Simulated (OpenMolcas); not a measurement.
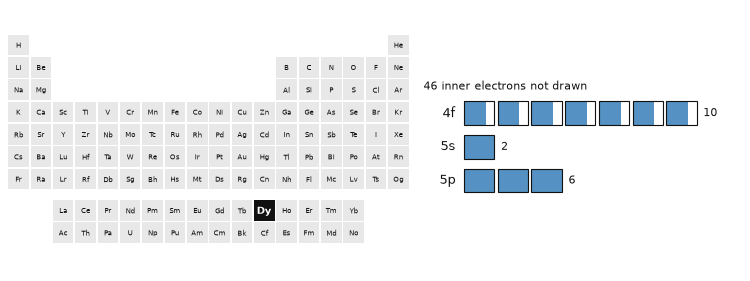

Left, the place of dysprosium in the periodic table; right, the outer shells of the leading configuration of the lowest level: a box for each of the 2l + 1 orbitals, shaded by the share of the shell that is filled, with the electron count at the right.

# Dy²⁺: multiconfigurational calculation (part 1 of 2)

- system: Dy²⁺, among 6 point charges of −1.5 e at 2.77 Å, octahedron (Oh), whose field is part of the energies.
- method: state-averaged CASSCF, active space 10 electrons in the shell 4f, basis ANO-RCC-VDZP, DKH2 scalar Hamiltonian, spin-orbit coupling by RASSI with atomic mean-field integrals (OpenMolcas)

**The input**
```
&GATEWAY
Coord
1

Dy 0.0 0.0 0.0
Basis=ANO-RCC-VDZP
Group=XYZ
NoMove
AngMom=0.0 0.0 0.0
AMFI
XField
3 Angstrom 0
2.770000 0.000000 0.000000 -1.500000
0.000000 2.770000 0.000000 -1.500000
0.000000 0.000000 2.770000 -1.500000
&SEWARD
&RASSCF
FileOrb=start.orb
Symmetry=1
Spin=5
nActEl=10 0 0
Inactive=15 12
Ras2=0 7
CIRoot=35 35 1
SDav=35
CIMx=300
Iter=120 100
PrWF=0.3
OrbListing=Nothing
MaxOrb=0
>>> COPY $Project.JobIph JOB001
&RASSCF
FileOrb=start.orb
Symmetry=1
Spin=3
nActEl=10 0 0
Inactive=15 12
Ras2=0 7
CIRoot=162 162 1
SDav=210
CIMx=300
Iter=120 100
PrWF=0.3
OrbListing=Nothing
MaxOrb=0
CIOnly
>>> COPY $Project.JobIph JOB002
&RASSCF
FileOrb=start.orb
Symmetry=1
Spin=1
nActEl=10 0 0
Inactive=15 12
Ras2=0 7
CIRoot=162 162 1
SDav=196
CIMx=300
Iter=120 100
PrWF=0.3
OrbListing=Nothing
MaxOrb=0
CIOnly
>>> COPY $Project.JobIph JOB003
&RASSI
NrOfJobIphs=3 33 106 31
1 2 3 4 5 6 7 8 9 10 11 12 13 14 15 16 17 18 19 20 21 22 23 24 25 26 27
28 29 30 31 32 33
1 2 3 4 5 6 7 8 9 10 11 12 13 14 15 16 17 18 19 20 21 22 23 24 25 26 27
28 29 30 31 32 33 34 35 36 37 38 39 40 41 42 43 44 45 46 47 48 49 50 51
52 53 54 55 56 57 58 59 60 61 62 63 64 65 66 67 68 69 70 71 72 73 74 75
76 77 78 79 80 81 82 83 84 85 86 87 88 89 90 91 92 93 94 95 96 97 98 99
100 101 102 103 104 105 106
1 2 3 4 5 6 7 8 9 10 11 12 13 14 15 16 17 18 19 20 21 22 23 24 25 26 27
28 29 30 31
IphNames
JOB001
JOB002
JOB003
EJob
SpinOrbit
DIPRint=1.0
SOCoupling=1000.0
Subsets=2
Property=9
'ANGMOM' 1 'ANGMOM' 2 'ANGMOM' 3 'MLTPL  1' 1 'MLTPL  1' 2 'MLTPL  1' 3
'AMFI' 1 'AMFI' 2 'AMFI' 3
SOProperty=3
'ANGMOM' 1 'ANGMOM' 2 'ANGMOM' 3
```

The file start.orb holds starting orbitals from an earlier step. A driver script formed the levels outside the program, from RASSI's spin-orbit matrix and the active-space energies, averaged over the components of each term or state.

Command:
```bash
OMP_NUM_THREADS=1 MOLCAS_MEM=2252 MOLCAS_PROJECT=a pymolcas a.inp > a.log  # once for each step of the input, in one work folder
```

**Log (extracts)**
```
--- SEWARD ---
Basis set label: DY.ANO-RCC...7S6P4D2F1G.

      Electronic valence basis set:
      ------------------
      Associated Effective Charge  66.000000 au
      Associated Actual Charge     66.000000 au
      Nuclear Model: Point charge

      Shell  nPrim  nBasis  Cartesian Spherical Contaminant
         s      25       7        X
         p      22       6        X
         d      15       4                 X
         f      11       2                 X
         g       4       1                 X
                  Relativistic Douglas-Kroll-Hess integrals:
                    - DKH order of Hamiltonian: 2
                    - DKH order of Properties : 0
                  Atomic mean-field integrals
--- RASSCF ---
Wave function specifications:
      -----------------------------

      Number of closed shell electrons          54
      Number of electrons in active shells      10
      Max number of holes in RAS1 space          0
      Max nr of electrons in RAS3 space          0
      Number of inactive orbitals               27
      Number of active orbitals                  7
      Number of secondary orbitals              34
      Spin quantum number                      2.0
      State symmetry                             1
Orbital specifications:
      -----------------------

      Symmetry species                           1   2
                                                ag  au
      Frozen orbitals                            0   0
      Inactive orbitals                         15  12
      Active orbitals                            0   7
      RAS1 orbitals                              0   0
      RAS2 orbitals                              0   7
      RAS3 orbitals                              0   0
      Secondary orbitals                        21  13
      Deleted orbitals                           0   0
      Number of basis functions                 36  32
      Number of CSFs                            35
      Number of root(s) required                35
      Iter CI   SX   CI       RASSCF       Energy    max ROT     max BLB   max BLB  Level Ln srch  Step   QN
          iter iter root      energy       change     param      element    value   shift minimum  type update
 Nr of preliminary CI iterations:   1
      Total energies have been shifted. Add               -12000.00 au
        1   1    9    0  -149.12107162    0.00E+00   3.11E-02   14  27 2 -1.13E-01*  0.01   0.00    SX    NO
        2   1    8    0  -149.11606877    5.00E-03* -3.59E-02   16  29 2  1.37E-01*  0.00   0.00    SX    NO
        3   1    9    0  -149.10464982    1.14E-02*  4.50E-02   14  27 2 -1.68E-01*  0.07   0.00    SX    NO
        4   1    8    0  -149.08763243    1.70E-02*  5.42E-02   14  27 2  2.13E-01*  0.00   0.00    SX    NO
        5   1    9    0  -149.06708320    2.05E-02*  3.53E-02   14  27 2 -2.45E-01*  0.14   0.45    SX   YES
        6   1    8    0  -149.13423096   -6.71E-02*  6.20E-03   16  29 2  4.85E-02*  0.00   0.84    QN   YES
        7   1    8    0  -149.13683329   -2.60E-03*  5.27E-04   14  27 2 -3.73E-03*  0.00   0.93    QN   YES
        8   1    7    0  -149.13685167   -1.84E-05*  9.20E-05   11  19 1  1.21E-04*  0.00   1.00    QN   YES
        9   1    6    0  -149.13685171   -3.82E-08* -1.67E-05   16  25 2  1.29E-05   0.00   0.96    QN   YES
       10   1    4    0  -149.13685171   -1.05E-09  -7.82E-07   12  25 1  2.91E-06   0.00   0.96    QN   YES
      Convergence after 10 iterations
       11   1    4    0  -149.13685171   -9.09E-12  -7.82E-07   11  19 1 -2.18E-07   0.00   0.96    QN   YES
      Natural orbitals and occupation numbers for root  1
      sym 2:   1.838907   1.000000   1.161093   1.161093   1.838907   1.838907   1.161093
      Natural orbitals and occupation numbers for root  2
      sym 2:   1.698840   1.702803   1.127109   1.237910   1.245932   1.584347   1.403060
      Natural orbitals and occupation numbers for root  3
      sym 2:   1.312266   1.688742   1.296373   1.082439   1.520139   1.680513   1.419528
::    RASSCF root number  1 Total energy: -12149.21189742
::    RASSCF root number  2 Total energy: -12149.21189351
::    RASSCF root number  3 Total energy: -12149.21189351
::    RASSCF root number  4 Total energy: -12149.21189351
::    RASSCF root number  5 Total energy: -12149.21189164
::    RASSCF root number  6 Total energy: -12149.21189164
::    RASSCF root number  7 Total energy: -12149.21142146
::    RASSCF root number  8 Total energy: -12149.21142146
::    RASSCF root number  9 Total energy: -12149.21142146
::    RASSCF root number 10 Total energy: -12149.21136454
::    RASSCF root number 11 Total energy: -12149.21136454
::    RASSCF root number 12 Total energy: -12149.21136454
::    RASSCF root number 13 Total energy: -12149.21129012
::    RASSCF root number 14 Total energy: -12149.13710374
::    RASSCF root number 15 Total energy: -12149.13710374
::    RASSCF root number 16 Total energy: -12149.13710374
::    RASSCF root number 17 Total energy: -12149.13686251
::    RASSCF root number 18 Total energy: -12149.13676078
::    RASSCF root number 19 Total energy: -12149.13676078
::    RASSCF root number 20 Total energy: -12149.13676078
::    RASSCF root number 21 Total energy: -12149.13640032
::    RASSCF root number 22 Total energy: -12149.09485108
::    RASSCF root number 23 Total energy: -12149.09485108
::    RASSCF root number 24 Total energy: -12149.09485108
::    RASSCF root number 25 Total energy: -12149.09406606
::    RASSCF root number 26 Total energy: -12149.09406606
::    RASSCF root number 27 Total energy: -12149.09372608
::    RASSCF root number 28 Total energy: -12149.09372608
::    RASSCF root number 29 Total energy: -12149.09372608
::    RASSCF root number 30 Total energy: -12149.09325011
--- RASSCF ---
Wave function specifications:
      -----------------------------

      Number of closed shell electrons          54
      Number of electrons in active shells      10
      Max number of holes in RAS1 space          0
      Max nr of electrons in RAS3 space          0
      Number of inactive orbitals               27
      Number of active orbitals                  7
      Number of secondary orbitals              34
      Spin quantum number                      1.0
      State symmetry                             1
Orbital specifications:
      -----------------------

      Symmetry species                           1   2
                                                ag  au
      Frozen orbitals                            0   0
      Inactive orbitals                         15  12
      Active orbitals                            0   7
      RAS1 orbitals                              0   0
      RAS2 orbitals                              0   7
      RAS3 orbitals                              0   0
      Secondary orbitals                        21  13
      Deleted orbitals                           0   0
      Number of basis functions                 36  32
      Number of CSFs                           210
      Number of root(s) required               162
      Iter CI   SX   CI       RASSCF       Energy    max ROT     max BLB   max BLB  Level Ln srch  Step   QN
          iter iter root      energy       change     param      element    value   shift minimum  type update
 Nr of preliminary CI iterations:   1
        1   1    0    0-12149.03565754    0.00E+00   0.00E+00   16  29 2 -9.60E-03*  0.00   0.00    SX    NO
      Natural orbitals and occupation numbers for root  1
      sym 2:   1.441675   1.437962   1.409956   1.425232   1.437217   1.435736   1.412221
      Natural orbitals and occupation numbers for root  2
      sym 2:   1.416925   1.437501   1.435802   1.426553   1.434724   1.423698   1.424797
      Natural orbitals and occupation numbers for root  3
      sym 2:   1.416204   1.435810   1.437801   1.420971   1.425157   1.434946   1.429110
::    RASSCF root number  1 Total energy: -12149.12302031
::    RASSCF root number  2 Total energy: -12149.12302031
::    RASSCF root number  3 Total energy: -12149.12302031
::    RASSCF root number  4 Total energy: -12149.12301332
::    RASSCF root number  5 Total energy: -12149.12301332
::    RASSCF root number  6 Total energy: -12149.12301332
::    RASSCF root number  7 Total energy: -12149.12292982
::    RASSCF root number  8 Total energy: -12149.12291033
::    RASSCF root number  9 Total energy: -12149.12291033
::    RASSCF root number 10 Total energy: -12149.12291033
::    RASSCF root number 11 Total energy: -12149.12289881
::    RASSCF root number 12 Total energy: -12149.12289881
::    RASSCF root number 13 Total energy: -12149.12287716
::    RASSCF root number 14 Total energy: -12149.12287716
::    RASSCF root number 15 Total energy: -12149.12287716
::    RASSCF root number 16 Total energy: -12149.09843219
::    RASSCF root number 17 Total energy: -12149.09843219
::    RASSCF root number 18 Total energy: -12149.09843219
::    RASSCF root number 19 Total energy: -12149.09834479
::    RASSCF root number 20 Total energy: -12149.09834479
::    RASSCF root number 21 Total energy: -12149.09834479
::    RASSCF root number 22 Total energy: -12149.09801698
::    RASSCF root number 23 Total energy: -12149.09801698
::    RASSCF root number 24 Total energy: -12149.09794086
::    RASSCF root number 25 Total energy: -12149.09794086
::    RASSCF root number 26 Total energy: -12149.09794086
::    RASSCF root number 27 Total energy: -12149.08874963
::    RASSCF root number 28 Total energy: -12149.08874963
::    RASSCF root number 29 Total energy: -12149.08874483
::    RASSCF root number 30 Total energy: -12149.08874483
--- RASSCF ---
Wave function specifications:
      -----------------------------

      Number of closed shell electrons          54
      Number of electrons in active shells      10
      Max number of holes in RAS1 space          0
      Max nr of electrons in RAS3 space          0
      Number of inactive orbitals               27
      Number of active orbitals                  7
      Number of secondary orbitals              34
      Spin quantum number                      0.0
      State symmetry                             1
Orbital specifications:
      -----------------------

      Symmetry species                           1   2
                                                ag  au
      Frozen orbitals                            0   0
      Inactive orbitals                         15  12
      Active orbitals                            0   7
      RAS1 orbitals                              0   0
      RAS2 orbitals                              0   7
      RAS3 orbitals                              0   0
      Secondary orbitals                        21  13
      Deleted orbitals                           0   0
      Number of basis functions                 36  32
      Number of CSFs                           196
      Number of root(s) required               162
      Iter CI   SX   CI       RASSCF       Energy    max ROT     max BLB   max BLB  Level Ln srch  Step   QN
          iter iter root      energy       change     param      element    value   shift minimum  type update
 Nr of preliminary CI iterations:   1
        1   1    0    0-12148.96050741    0.00E+00   0.00E+00   16  29 2 -1.66E-02*  0.00   0.00    SX    NO
      Natural orbitals and occupation numbers for root  1
      sym 2:   1.667048   1.623904   1.171168   1.449591   1.295517   1.515242   1.277529
      Natural orbitals and occupation numbers for root  2
      sym 2:   1.150934   1.274576   1.289025   1.622796   1.664389   1.528463   1.469817
      Natural orbitals and occupation numbers for root  3
      sym 2:   1.313743   1.382439   1.662932   1.229356   1.486915   1.297418   1.627196
::    RASSCF root number  1 Total energy: -12149.06879179
::    RASSCF root number  2 Total energy: -12149.06879179
::    RASSCF root number  3 Total energy: -12149.06879179
::    RASSCF root number  4 Total energy: -12149.06879144
::    RASSCF root number  5 Total energy: -12149.06879144
::    RASSCF root number  6 Total energy: -12149.06875599
::    RASSCF root number  7 Total energy: -12149.06875599
::    RASSCF root number  8 Total energy: -12149.06875599
::    RASSCF root number  9 Total energy: -12149.06872719
::    RASSCF root number 10 Total energy: -12149.06872719
::    RASSCF root number 11 Total energy: -12149.06872719
::    RASSCF root number 12 Total energy: -12149.06859299
::    RASSCF root number 13 Total energy: -12149.06857017
::    RASSCF root number 14 Total energy: -12149.06857017
::    RASSCF root number 15 Total energy: -12149.06857017
::    RASSCF root number 16 Total energy: -12149.06856187
::    RASSCF root number 17 Total energy: -12149.06856187
::    RASSCF root number 18 Total energy: -12149.05275865
::    RASSCF root number 19 Total energy: -12149.05275865
::    RASSCF root number 20 Total energy: -12149.05275865
::    RASSCF root number 21 Total energy: -12149.05208351
::    RASSCF root number 22 Total energy: -12149.05208351
::    RASSCF root number 23 Total energy: -12149.04072416
::    RASSCF root number 24 Total energy: -12149.04035554
::    RASSCF root number 25 Total energy: -12149.04035554
::    RASSCF root number 26 Total energy: -12149.04035554
::    RASSCF root number 27 Total energy: -12149.04007386
::    RASSCF root number 28 Total energy: -12149.04007386
::    RASSCF root number 29 Total energy: -12149.03939485
::    RASSCF root number 30 Total energy: -12149.03939485
```

(Continued in part 2.) Outcome of the run: converged.

Time and hardware: the OpenMolcas run behind this took 75 s of wall time on one thread (processor not recorded).
